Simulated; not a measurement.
# Electron–phonon coupling along the phonon dispersion of BiPd

Sobolevskite (BiPd) in the hexagonal space group P6₃/mmc, with a = 4.258 Å and c = 5.624 Å. Computed with PBEsol: phonons by linear response on 3 × 3 × 2 wavevectors and couplings interpolated to a 24 × 24 × 12 mesh, at the computed lattice constants. The area of each dot shows the half width of that phonon.

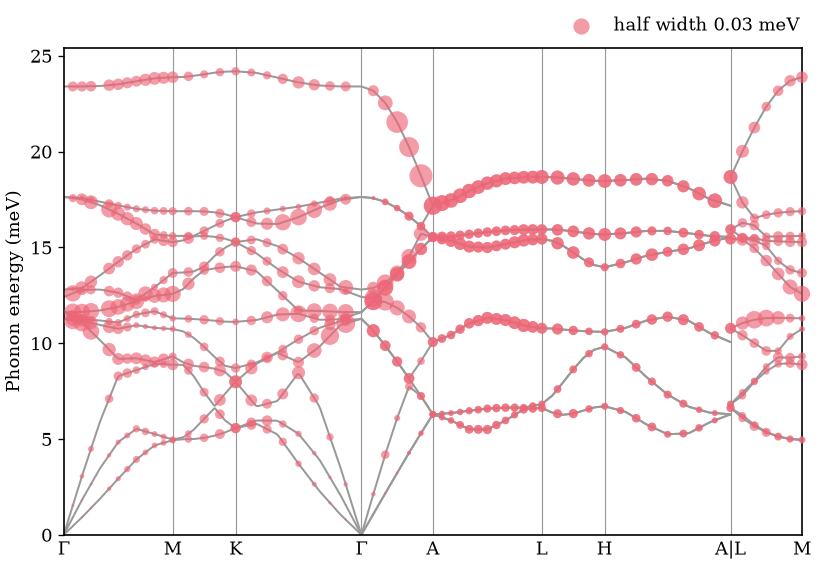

Phonons decay into electron–hole pairs, which gives them a width. The largest half width on these lines is 0.060 meV, for a phonon of 18.7 meV between A and Γ, about 17 % of the way from A. Dots stand at the 58 wavevectors for which widths are at hand; bare stretches of the lines say nothing on damping. Summed over the whole zone the coupling constant is λ = 0.47. Halving the mesh of the coupling within this run changes λ by 3 %, so it is settled no better than that.

Spin–orbit coupling is left out; with Bi in the crystal it can change these values noticeably.

Measured cost: 1.8 min on 1 × NVIDIA GB200 (shared by up to 2 runs) with 16 threads of Arm Neoverse V2, shared host (DFPT phonons and electron-phonon coupling, PBEsol, BiPd, 4 atoms, k-mesh 15×15×10, cutoff 420 eV, q-mesh 3×3×2, dense mesh 24×24×12).
